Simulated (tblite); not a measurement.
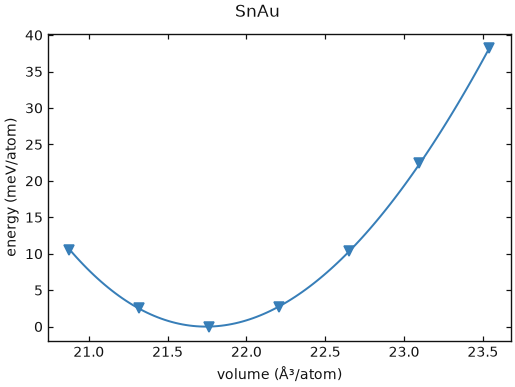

Calculation (tblite 0.8.0): tight-binding or semiempirical theory, no spin polarisation; energies at scaled volumes of the given cell, shape and fractions fixed, counted from the fit's minimum, third-order Birch-Murnaghan fit. Level: GFN1-xTB.

k mesh 1×1×1; occupations Fermi–Dirac; smearing width 0.05 eV; potentials the method's own minimal valence basis; program settings supercell 3,3,2.

Cell as given: a = 4.314 Å, b = 4.314 Å, c = 5.512 Å, α = 90.00°, β = 90.00°, γ = 120.00°; 4 atoms.

Caption: Energy against volume for SnAu, space group P6_3/mmc (No. 194).

A third-order Birch–Murnaghan fit gives V0 = 21.74 Å³/atom, B0 = 92.7 GPa and B′ = 3.4. The energy is 10.58 meV/atom at volume 20.88 Å³/atom and 38.24 meV/atom at 23.54 Å³/atom; the lowest computed point is at volume 21.77 Å³/atom (−0.04 meV/atom).

Note: gamma point supercell; spin-orbit coupling left out, heavy elements; shape and atomic fractions are frozen while scaling, which makes layered, chain and framework solids too stiff.

Input file:
```
import json
import numpy as np
from ase import Atoms
from ase.units import Bohr, Hartree, GPa, kB
from tblite.interface import Calculator

atoms = Atoms(['Au', 'Au', 'Sn', 'Sn'],
    cell=[[4.3140000000, 0.0000000000, 0.0000000000],
     [-2.1570000000, 3.7360335919, 0.0000000000],
     [0.0000000000, 0.0000000000, 5.5120000000]],
    scaled_positions=[[0.0000000000, 0.0000000000, 0.5000000000],
     [0.0000000000, 0.0000000000, 0.0000000000],
     [0.6666666667, 0.3333333333, 0.7500000000],
     [0.3333333333, 0.6666666667, 0.2500000000]],
    pbc=True)
n = len(atoms)
atoms = atoms.repeat((3, 3, 2))
calc = Calculator("GFN1-xTB", atoms.numbers, atoms.positions / Bohr, charge=0, uhf=0,
                  lattice=atoms.cell[:] / Bohr, periodic=atoms.pbc)
calc.set("accuracy", 1.0)
calc.set("temperature", 580.2 * kB / Hartree)
calc.set("max-iter", 150)
calc.set("mixer-damping", 0.1)
res = calc.singlepoint()
energy = res.get("energy") * Hartree
forces = -res.get("gradient") * Hartree / Bohr
stress = res.get("virial") * Hartree / atoms.get_volume() / GPa
levels, occ = np.atleast_2d(res.get("orbital-energies")) * Hartree, np.atleast_2d(res.get("orbital-occupations"))
print(f"energy per atom {energy / len(atoms):.6f} eV, pressure {-np.trace(stress) / 3:.3f} GPa")
for s, f, c in zip(atoms.symbols[:n], forces, res.get("charges")):
    print(f"{s:2s} force {f[0]:10.5f} {f[1]:10.5f} {f[2]:10.5f} eV/A  charge {c:8.4f}")
json.dump(dict(energy=energy, forces=forces.tolist(), stress=stress.tolist(), charges=res.get("charges").tolist(),
               levels=levels.tolist(), occupations=occ.tolist()), open("results.json", "w"))
```

Run as:
```bash
python run.py
```

Run times: 8 timed runs behind this took 3.1 to 22 s of wall time each (median 3.1 s), on one thread of Arm Neoverse V2. The hosts were shared, so the times are rough.
